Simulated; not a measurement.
# The crystal structure of KMgF₃

KMgF₃ in the cubic space group Pm3̄m, with a = 4.055 Å. The picture shows the structure after relaxing cell and atoms with PBE.

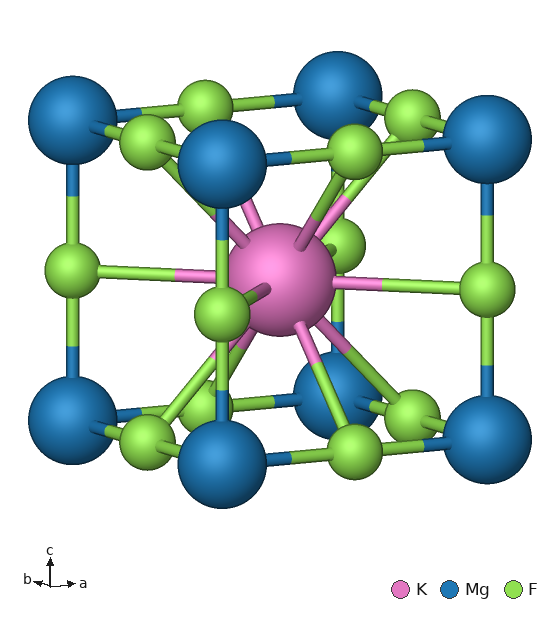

An atom on a face belongs half to this cell, one on an edge a quarter and one at a corner an eighth, since the neighbouring cells share it. That gives:

```
element        place  drawn  share of each  atoms
      K       inside      1              1      1
     Mg  at a corner      8            1/8      1
      F   on an edge     12            1/4      3
```

So the cell holds 1 K, 1 Mg and 3 F, which is one formula unit of KMgF₃.

Its volume is 66.66 Å³ and the atoms in it weigh 120.40 u, so the density is 120.40 × 1.6605 / 66.66 = 3.00 g/cm³.

Measured cost: 5 s on 2 threads of Arm Neoverse V1, shared host (cell relaxation, PBE, KMgF3, 5 atoms, k-mesh 7×7×7, cutoff 520 eV).
